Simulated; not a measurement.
# Spin waves in AlFe₃

AlFe₃ in the cubic space group Fm3̄m, with a = 5.774 Å. Magnons computed with PBEsol, from exchange couplings between the atomic moments.

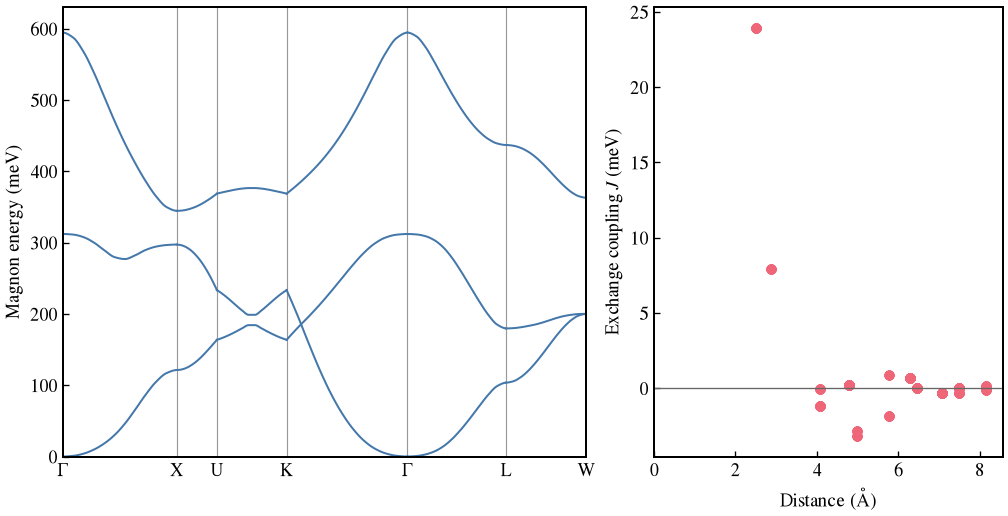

The order computed is ferromagnetic. Of the magnetic orders that were compared for this material it has the lowest energy; the real crystal may still order differently. Three branches, one for each magnetic atom of the cell, reach up to 594.5 meV, at Γ. From Γ towards X the energy starts as the square of the wavevector, as it should in a ferromagnet. The right-hand panel shows the strongest couplings. The largest, 24.0 meV between Fe atoms 2.50 Å apart, favours parallel moments. Energies are minus the sum of J e·e′ over all pairs, each counted twice, with unit vectors e. Spin–orbit coupling, which would open a small gap at Γ, and the damping by electron–hole excitations are left out. In a metal that damping can wash out the upper part of the spectrum.

The structure is taken as given: this run doesn't tell whether it is the form that the compound takes at room conditions.

Cost of the run (SCF, exchange couplings and bands, from a saved state, PBEsol, spin-polarised, AlFe3, 4 atoms, k-mesh 12×12×12, cutoff 420 eV): 7.6 min of wall time on 4 threads of Arm Neoverse V1, shared host. The earlier runs whose files it reads are not counted.
